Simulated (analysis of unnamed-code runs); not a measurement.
# A hopping polaron: hole on Br in MnBr₂

In MnBr₂ (Fd3̄m) one electron was removed, and the hole traps itself on a Br atom with the lattice distorted round it. The picture follows the energy (PBEsol+U, 48 atoms) while all atoms move in a straight line from the structure with the hole on one atom to that with it on another, 4.7 Å away, keeping the lowest state found at each point.

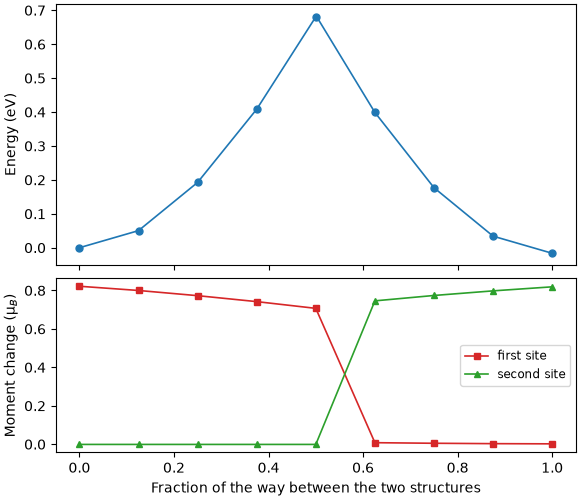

The energy rises to about 0.68 eV, where the state with the hole on the first atom crosses that with it on the second, 0.50 of the way along, and both ends are alike. At the start the hole sits on the first Br atom, whose moment differs from that in the host by 0.82 μB; at the end it sits on the second. The straight line between the structures isn't the lowest path, and only a few of its points were run, so this is a rough figure for the barrier. Both the trapping and the barrier depend on the U that was chosen. A hole shared by two neighbouring anions wasn't compared. Whether MnBr₂ takes this structure at room conditions isn't tested here.

Values given without a source come from calculations.

Measured cost of this study's runs, whether or not they are used above (PBEsol+U, spin-polarised, MnBr2, 48 atoms, k-mesh 1×1×1, cutoff 420 eV), all on 8 threads of Arm Neoverse V2, shared host:

| run | charge | runs | wall time |
| --- | --- | --- | --- |
| relaxation of atoms | 0 | 1 | 34 s |
| relaxation of atoms | +1 | 2 | 2.6 to 3.8 min each |
| SCF, from a saved state | +1 | 10 | 19 to 96 s each |
| SCF | +1 | 1 | 28 s |

Each time is that of one step. Some steps read the files of earlier runs, which need not all be listed here.
